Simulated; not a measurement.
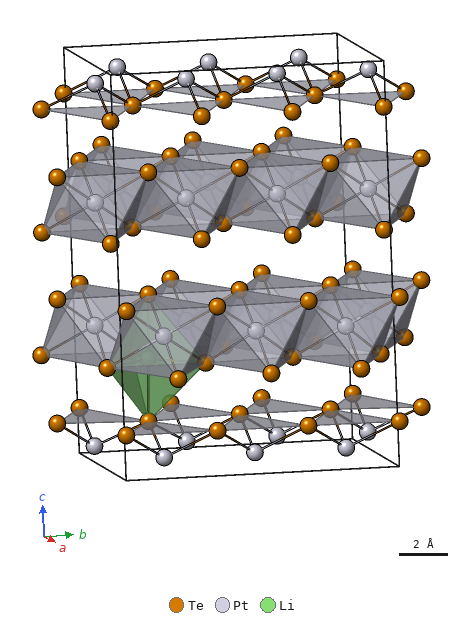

Figure 1. The structure as given in the input (polyhedral view of the cell of the calculation, seen slightly off an axis; polyhedra are completed across the faces of the cell). An atom can appear more than once, as a periodic image.

## LiPt24Te36: single-point calculation (part 1 of 2)

System: LiPt24Te36 (defect cell, 61 atoms in the cell).
Method: DFT PBE, scalar-relativistic, plane waves, PAW, spin-polarised.

The structure derives from an entry of the Crystallography Open Database.

### Input file
```yaml
crystal:
  lattice:
    - [0.0, -6.933399, -1.0e-06]
    - [-12.009, 0.0, 0.0]
    - [0.0, 2.311133, -16.963333]
  atoms:
    - { symbol: Te, position: [0.8572720824, 0.6667215388, 0.5726754324] }
    - { symbol: Te, position: [0.3590574063, 0.8346393187, 0.5737634808] }
    - { symbol: Te, position: [0.8603707545, 0.3331068916, 0.5742265228] }
    - { symbol: Te, position: [0.3590649098, 0.4988047382, 0.5737683721] }
    - { symbol: Te, position: [0.8603670176, 0.0003340896, 0.574227161] }
    - { symbol: Te, position: [0.3587606353, 0.1667241912, 0.5744118501] }
    - { symbol: Te, position: [0.1497770069, 0.6667818408, 0.4299476075] }
    - { symbol: Te, position: [0.644971374, 0.8335715185, 0.4284927772] }
    - { symbol: Te, position: [0.1442857036, 0.332921564, 0.4274255492] }
    - { symbol: Te, position: [0.6449873049, 0.4999846326, 0.4284851532] }
    - { symbol: Te, position: [0.1442823607, 0.0006391511, 0.4274319177] }
    - { symbol: Te, position: [0.6393705986, 0.166774347, 0.4290208385] }
    - { symbol: Te, position: [0.9559914363, 0.6667351788, 0.8828597984] }
    - { symbol: Te, position: [0.4597214306, 0.8330784919, 0.8842620964] }
    - { symbol: Te, position: [0.9617437843, 0.3340125008, 0.8839834844] }
    - { symbol: Te, position: [0.459729012, 0.5003721576, 0.8842510149] }
    - { symbol: Te, position: [0.9617328637, -0.0005548314, 0.8839843213] }
    - { symbol: Te, position: [0.4601959888, 0.1667242647, 0.8822286652] }
    - { symbol: Te, position: [0.040550697, 0.6667223935, 0.1150568866] }
    - { symbol: Te, position: [0.5431273358, 0.8327632975, 0.1155022791] }
    - { symbol: Te, position: [0.0432984616, 0.3336449516, 0.1143296732] }
    - { symbol: Te, position: [0.5431233186, 0.5006793625, 0.1154895901] }
    - { symbol: Te, position: [0.043288069, -0.0001826663, 0.114330437] }
    - { symbol: Te, position: [0.5397668694, 0.1667280907, 0.1093972014] }
    - { symbol: Te, position: [0.7608925383, 0.6667833049, 0.26546659] }
    - { symbol: Te, position: [0.2597603662, 0.8313853176, 0.264449938] }
    - { symbol: Te, position: [0.7641301542, 0.3467453416, 0.262233581] }
    - { symbol: Te, position: [0.2597645832, 0.5021851064, 0.2644442923] }
    - { symbol: Te, position: [0.7641291261, -0.0131953269, 0.2622184492] }
    - { symbol: Te, position: [0.2287946803, 0.166788215, 0.2600728467] }
    - { symbol: Te, position: [0.245621685, 0.6667220365, 0.7360699351] }
    - { symbol: Te, position: [0.7459986049, 0.8329483419, 0.736281144] }
    - { symbol: Te, position: [0.2467635243, 0.333599034, 0.7368614914] }
    - { symbol: Te, position: [0.7460077684, 0.5005005965, 0.736279651] }
    - { symbol: Te, position: [0.2467514694, -0.0001580244, 0.736860625] }
    - { symbol: Te, position: [0.7460502857, 0.1667181943, 0.73691748] }
    - { symbol: Pt, position: [0.6511998763, 0.66673045, 0.9570598276] }
    - { symbol: Pt, position: [0.1514539094, 0.8318367623, 0.9563429921] }
    - { symbol: Pt, position: [0.6538670609, 0.3329738392, 0.9554036999] }
    - { symbol: Pt, position: [0.1514642274, 0.5016177481, 0.9563351113] }
    - { symbol: Pt, position: [0.6538732356, 0.0004908776, 0.955411486] }
    - { symbol: Pt, position: [0.1549925001, 0.166721872, 0.9563229181] }
    - { symbol: Pt, position: [0.3479059994, 0.6667263123, 0.042936956] }
    - { symbol: Pt, position: [0.8479924199, 0.8337143217, 0.0417871984] }
    - { symbol: Pt, position: [0.349231049, 0.335485268, 0.0410178329] }
    - { symbol: Pt, position: [0.8480136327, 0.4997396794, 0.0417862871] }
    - { symbol: Pt, position: [0.349248124, -0.00202272, 0.0410343414] }
    - { symbol: Pt, position: [0.8519420314, 0.1667357536, 0.0411400244] }
    - { symbol: Pt, position: [0.551576282, 0.66672464, 0.6537877954] }
    - { symbol: Pt, position: [0.0514252456, 0.8333623759, 0.6541315531] }
    - { symbol: Pt, position: [0.5523923515, 0.3329895354, 0.6546461506] }
    - { symbol: Pt, position: [0.0514269894, 0.5000768034, 0.6541323369] }
    - { symbol: Pt, position: [0.5523826431, 0.0004487338, 0.6546448927] }
    - { symbol: Pt, position: [0.0530740493, 0.1667219432, 0.6551929244] }
    - { symbol: Pt, position: [0.4551423034, 0.6667826782, 0.3477734005] }
    - { symbol: Pt, position: [0.956187194, 0.830607917, 0.3492523273] }
    - { symbol: Pt, position: [0.4481825254, 0.3343582198, 0.3450020031] }
    - { symbol: Pt, position: [0.9561903678, 0.5029544151, 0.3492484555] }
    - { symbol: Pt, position: [0.4481846433, -0.0007970596, 0.344994433] }
    - { symbol: Pt, position: [0.9437033779, 0.1667794081, 0.3465593438] }
    - { symbol: Li, position: [0.5875463952, 0.1667762862, 0.266332539] }
magnetization:
  spin_polarized: true
basis:
  ecutwfc: 420
  fft_grid_basis: typed
kpoints:
  mp_grid: { grid: [2, 1, 1] }
hamiltonian:
  xc: pbe
  pseudopotentials: { kind: paw }
scf:
  occupations: { method: gaussian, width: 0.05 }
  n_extra_bands: 22
output:
  forces: true
  stress: false
  eigenvalues: true
  bader: false
  write_density: false
  volumetric_format: npy
  populations: true
  band_densities:
    - { e_range: [-0.25, 0.25] }
    - { e_range: [-1.2, 0.0] }
    - { e_range: [0.0, 1.2] }
  dos:
    e_range: [-30, 8]
    de: 0.02
    method: { smearing: { sigma: 0.03, scheme: gaussian } }
    projected: { site_lists: { Li: [Li], Pt: [Pt], Te: [Te] } }
checkpoint:
  read: start.run
  write: ck
  compress: false
  write_wavefunctions: false
  write_every: 100000
```

Launch command:
```bash
dft run input.yaml --threads 8 --pin off --max-ram 16384MiB --backend cpu --events-out ev --progress --plain --runs-dir out
```

### Log
```
Warning: checkpoint.read: spin seed differs: saved d6fe765c8116…, current 03e95a5dc065…; the loaded state replaces the seed-built initial guess (but the starting_ns of a DFT+U solve that opens without the state's occupation matrices), so the run may converge into the producing seed's basin, or, where the symmetry group that follows from this deck's starting moments and starting_ns does not hold the saved magnetisation, lose that magnetisation at its first build. Where atoms have moved since the state was saved, this difference can also decide whether moments are moved with them. A self-consistent run of this deck without the state starts from its starting moments and, under a DFT+U term, its starting_ns
scf.n_extra_bands = 22 over 506 filled bands (N_el = 1011.0): the run solves 528 bands
Engine: dft, aarch64-unknown-linux-gnu
Pseudopotentials: kind: paw
Pseudopotential: Te, paw, valence charge 16, recommended cutoff 420 eV (normal), Te.paw
Pseudopotential: Pt, paw, valence charge 18, recommended cutoff 420 eV (normal), Pt.paw
Pseudopotential: Li, paw, valence charge 3, recommended cutoff 420 eV (normal), Li.paw
Functional definition: PBE
  parameter kappa = 0.804
  parameter beta = 0.06672455060314922
  exchange = pbe_x(kappa = kappa, mu = beta*pi^2/3)
  correlation = pbe_c(beta = beta)
Crystal: 61 atoms, lattice volume = 1412.421 Å³
Basis set: ecut = 420 eV, 27615 PW (Γ), exchange–correlation on 96×162×240 points (8 copies of the dense FFT grid, shifted against one another)
Bands: 528, of which v1, the nominal top of the filled ones, is band 506 counted from 1 (505 counted from 0)
Symmetry: 1 space group operations
Space group: P1 (ITA 1), of the structure as read, at distance tolerance 1.1e-4 Å
k-points: 2
Non-local potential: Te, projectors of the file, l = 0: 2, l = 1: 2, l = 2: 2, l = 3: 2
Non-local potential: Pt, projectors of the file, l = 0: 3, l = 1: 2, l = 2: 2, l = 3: 1
Non-local potential: Li, projectors of the file, l = 0: 3, l = 1: 2, l = 2: 1
PAW form: soft (Blöchl's): semilocal exchange-correlation on the pseudo side does not see the compensation charge
PAW one-centre angular grid: Te, 590 points (default); XC on 64 Gauss nodes
PAW one-centre angular grid: Pt, 590 points (default); XC on 64 Gauss nodes
PAW one-centre angular grid: Li, 110 points (default); XC on 64 Gauss nodes
Initial density: read from a saved state, or passed on in memory by an earlier SCF of this step, an earlier step, the calling program or the single point that the run made first
Stability of the state it starts from, as read at its close in the collinear treatment: not read negative (Ritz values of 1 − χ₀K, real part plus size of imaginary part, from 1.3 to 1.5, by its mixing steps under no symmetry); its run was given moments
Initial wavefunctions: pseudopotential atomic-orbital guess
Functional: x = pbe(κ = 0.804, μ = 0.2195149727645171), c = pbe(β = 0.06672455060314922)
iter 1 solved again at ethr=6.52e-8 eV; its pass at ethr=3.10e-3 eV (dr2=6.59e-4 eV) is discarded
SCF iter   1: F=—  HF=-552056.991069 eV  |F-HF|=—  |Δ(HF+E_count)|=         —  Δρ=6.93e-7 (↑6.93e-7 ↓6.93e-7)  dr2=7.93e-8  dr2_m=2.30e-12  M=0.000 μB ∫|m|=0.000 μB  β_m=0.30  ethr=6.52e-8  ⟨swp⟩=4.0  Hψ=14752  notcnv=0
eigensolver tolerance schedule: the retry pair's looser diagonalisation over-reported the residual by 8308.70 of it (diagonalisation noise at 0.21 of the residual, at the tolerance the schedule requests for it); recorded, not acted on — ethr = c·dr2/N_el stays at c = 1.0e-1
preconditioner: auto → Kerker (q_TF=auto, 2.580 Å⁻¹)  [metal: Δε(μ)=0.025 eV  Ē_g=5.816 eV  σ=0.050 eV  W_gap=0.27  n_scr=406 (ndim 8)  ℏωp=21.1 eV  f_vac=0.011  D(μ)=32.76/eV (n_scr^D=202)]
spin=Collinear: Kerker preconditioning applied to the charge; magnetization (m = ρ↑ − ρ↓) channel mixes plain (no charge-response kernel on spin).
SCF iter   2: F=—  HF=-552056.992541 eV  |F-HF|=—  |Δ(HF+E_count)|=   1.47e-3  Δρ=3.22e-7 (↑3.22e-7 ↓3.22e-7)  dr2=4.52e-8  dr2_m=3.97e-13  M=0.000 μB ∫|m|=0.000 μB  β_m=0.39  ethr=7.85e-12  ⟨swp⟩=7.0  Hψ=9028  notcnv=0
SCF iter   3: F=-552056.992541 eV  HF=-552056.992541 eV  |F-HF|=2.19e-8  |Δ(HF+E_count)|=  4.66e-10  Δρ=2.21e-7 (↑2.21e-7 ↓2.21e-7)  dr2=2.84e-8  dr2_m=1.09e-13  M=0.000 μB ∫|m|=0.000 μB  ethr=4.47e-12  ⟨swp⟩=1.0  Hψ=4244  notcnv=0
SCF 1 converged in 3 iterations: F = -552056.992541 eV  dr2 = 2.84e-8
  greatest PAW one-centre occupation: 1.000 electrons in one spin orbital (limit 2), on the Pt atom at site 57 (counted from 0), in its partial waves of l = 0
NSCF: frozen V_eff on 2 k-points
SCF converged after 3 iterations
Stability not told: one more pass did not bear out a value that the check read (along that value's direction the trial steps together read 8.6e-1, that pass 1.0e0); the value that it reports is 5.0e-1: no lower mode is shown, and none is ruled out
Magnetization: 0.0000 μB (505.5000 up, 505.5000 down)
Absolute magnetization: 0.0000 μB (∫|ρ↑−ρ↓|, with the PAW one-centre terms)
Spin contamination: 0.0000 ħ² per cell (⟨S²⟩ above its minimum at these occupations)
Per-site moments (μB) at R_I (Å): [(-1.3171440601193467e-10, 1.108030656059471), (-1.127651734846097e-9, 1.1051485405686976), (1.4687809845250935e-8, 1.1035805839283586), (2.6613063064872767e-9, 1.1051610361744777), (1.4698658033745781e-8, 1.1035852393388814), (3.2164707881270224e-8, 1.1051638485370456), (8.30409925335114e-9, 1.097600706334626), (1.3666878577248887e-8, 1.103989843398546), (2.4744532303858653e-9, 1.1061064209776916), (1.5863130182439938e-8, 1.1040189783697063), (1.3045251919562752e-8, 1.106107761700954), (2.250994743379892e-9, 1.1106631474126707), (5.783803470315064e-8, 1.076004842073786), (4.1709108300555144e-8, 1.0759365194394537), (8.882086414040405e-10, 1.072225407409713), (4.448537760522586e-8, 1.075942910111243), (1.7008084710446985e-8, 1.0722108459571074), (2.638852096046978e-9, 1.0765918998376254), (1.1618316977108761e-9, 1.0737762949783396), (5.444306968097821e-9, 1.0741607946020095), (4.394337315391775e-8, 1.0751815529746291), (2.146522267432068e-8, 1.074174424662975), (4.268864570863802e-8, 1.0751848302376796), (4.494116683988639e-8, 1.0703727189826535), (8.191039949765753e-9, 1.1097063650968475), (1.3633590952837196e-9, 1.1055704394332833), (4.424553562864636e-9, 1.0269584105416425), (6.446787848502394e-10, 1.1056392523647343), (7.357371908917552e-9, 1.0269780641806336), (2.4408899201558415e-10, 1.0210119735224286), (5.089114383777712e-10, 1.1126422655398187), (-3.350673136557456e-10, 1.1119552535020336), (4.274025085356931e-9, 1.1120305387780192), (6.96465619566329e-9, 1.111927084754811), (2.466642192509148e-9, 1.11202361034174), (1.3990102976384841e-9, 1.1116949008629124), (2.166750391956596e-8, 1.076004842073786), (2.786652167181172e-8, 1.0759365194394537), (1.8477474631105127e-8, 1.072225407409713), (2.258746061223543e-8, 1.075942910111243), (1.7991900856691298e-8, 1.0722108459571074), (1.4116884116739359e-8, 1.0765918998376254), (2.681925764205405e-8, 1.0737762949783396), (2.1044317158392665e-8, 1.0741607946020095), (2.9556235090640234e-8, 1.0751815529746291), (1.5722271437715532e-8, 1.074174424662975), (1.8519618801330024e-8, 1.0751848302376796), (2.784070353060761e-8, 1.0703727189826535), (3.731205741543809e-9, 1.108030656059471), (7.416283681316928e-9, 1.1035852393388814), (5.19132208774986e-9, 1.1051610361744777), (-1.8131868740431223e-10, 1.1035805839283586), (1.1803301978347469e-9, 1.1051485405686976), (-5.985174588530542e-9, 1.1065508207510073), (-1.0190282901435712e-9, 1.103989843398546), (-9.403164825245812e-10, 1.0895133290305996), (1.1496245476062189e-8, 1.102933643145648), (-5.432164818102127e-9, 1.0894927231547493), (4.048434622170566e-9, 1.1028694857257424), (7.468314508326445e-9, 1.0827380645707902), (-4.3047048809534683e-11, 1.0210119735224286)]
Free energy (F): -552056.992541 eV
Harris-Foulkes:  -552056.992541 eV  (|F-HF|=2.19e-8)
Internal energy: -552056.951590 eV  (E = F + TS)
E sigma→0 (E₀):  -552056.972066 eV
Entropy (-TS):   -0.040950 eV (-0.671 meV/atom)
Fermi energy:    14.298261 eV
--- Per-component energies (eV) ---
  E_band       = -13774.648014
  E_kinetic    = 21898.213864
  E_local      = -95879.767719  (includes V_loc(G=0)·N_el)
  E_nonlocal   = -6418.483302
  E_hartree    = 49175.128920
  E_xc         = -10804.070191
  E_vxc        = -11080.726819  (∫ρ·V_xc dr)
  E_paw        = -394777.439521  (= ΣΔE_a)
  E_vpaw       = -20644.146637  (= ΣTr[D̂ρ^β])
  E_aug_tail   = -0.001511  (compensation charges beyond the density's cutoff)
  E_ewald      = -115250.532132
  E_smearing   = -0.040950  (= −TS)
  E_closure    = -0.000000  (closes the sum)
  Σ components = -552056.992541   (vs F -552056.992541, Δ=0.00e0)
--- Forces (eV/Å), atoms counted from 1 ---
  atom   1  Te    -0.00033114    -0.00374142    -0.00237132
  atom   2  Te    -0.00204368    -0.00465902    -0.00232709
  atom   3  Te    -0.00031800     0.00016541    -0.00344932
  atom   4  Te     0.00152525    -0.00457104    -0.00155388
  atom   5  Te    -0.00071711     0.00019255    -0.00328347
  atom   6  Te    -0.00011780    -0.00042629     0.00202940
  atom   7  Te     0.00077558    -0.00294278     0.00376060
  atom   8  Te     0.00090056     0.00617254     0.00126847
  atom   9  Te    -0.00152611     0.00349110    -0.00216547
  atom  10  Te    -0.00062466     0.00711235     0.00030407
  atom  11  Te     0.00211578     0.00317677    -0.00089815
  atom  12  Te     0.00057647     0.01678109    -0.00224825
  atom  13  Te     0.00067653    -0.00072045    -0.00138607
  atom  14  Te     0.00356894     0.00124492    -0.00011418
  atom  15  Te    -0.00281873     0.00170395    -0.00253029
  atom  16  Te    -0.00488460     0.00127732    -0.00027756
  atom  17  Te     0.00371111     0.00147152    -0.00258891
  atom  18  Te    -0.00022248     0.00055218    -0.00259219
  atom  19  Te    -0.00075541    -0.00098747     0.00062395
  atom  20  Te    -0.00234409     0.00324947     0.00598608
  atom  21  Te    -0.00205997    -0.00323400     0.00208475
  atom  22  Te     0.00109796     0.00275321     0.00550486
  atom  23  Te     0.00192391    -0.00312966     0.00229590
  atom  24  Te    -0.00115867    -0.00592794     0.00717761
  atom  25  Te     0.00047084     0.00237327    -0.00003000
  atom  26  Te    -0.00123385     0.00195713    -0.00338522
  atom  27  Te    -0.00290696     0.00528942     0.00292568
  atom  28  Te     0.00235762     0.00193504    -0.00409551
  atom  29  Te     0.00320846     0.00539001     0.00160412
  atom  30  Te     0.00098111    -0.00366171    -0.00725807
  atom  31  Te    -0.00013602    -0.00083770    -0.00230043
  atom  32  Te    -0.00077632    -0.00127457    -0.00011824
  atom  33  Te    -0.00121882    -0.00007460    -0.00152517
  atom  34  Te     0.00087713    -0.00099749    -0.00028339
  atom  35  Te     0.00113183    -0.00056310    -0.00151604
  atom  36  Te    -0.00014453    -0.00477946     0.00248566
  atom  37  Pt     0.00080268     0.00483295     0.00106434
  atom  38  Pt    -0.00766094    -0.00312155     0.00104397
  atom  39  Pt     0.00649899    -0.00162127    -0.00089632
  atom  40  Pt     0.00564221    -0.00254819     0.00128140
  atom  41  Pt    -0.00577509    -0.00082609    -0.00064952
  atom  42  Pt    -0.00067784    -0.00691879     0.00104326
  atom  43  Pt    -0.00004216    -0.00426396    -0.00411660
  atom  44  Pt    -0.00042540    -0.00644031     0.00477190
  atom  45  Pt    -0.00513287    -0.00095001    -0.00063820
  atom  46  Pt     0.00027653    -0.00534772     0.00572388
  atom  47  Pt     0.00751929    -0.00009733     0.00072252
  atom  48  Pt    -0.00000253     0.00776842     0.00016827
  atom  49  Pt     0.00023453     0.00154750    -0.00001105
  atom  50  Pt    -0.00139715    -0.00253770     0.00345128
  atom  51  Pt    -0.00209546     0.00348315     0.00155818
  atom  52  Pt     0.00095162    -0.00298361     0.00371990
  atom  53  Pt     0.00112421     0.00332459     0.00162308
  atom  54  Pt     0.00020005    -0.00189596     0.00356598
  atom  55  Pt     0.00026165     0.00431053    -0.00505556
  atom  56  Pt    -0.00478263     0.00044002    -0.00442832
  atom  57  Pt     0.00027615    -0.00450158     0.00105959
  atom  58  Pt     0.00455653    -0.00014012    -0.00455461
  atom  59  Pt    -0.00027892    -0.00394324    -0.00040954
  atom  60  Pt     0.00026168    -0.00211837     0.00183845
```

Cost: the run behind this (61 atoms in its input, 3 SCF iterations) needed 18 min (wall time) on 8 threads of Arm Neoverse N1, with a peak memory of 13 GiB. The host was shared, so the time is rough. The program was a development build.
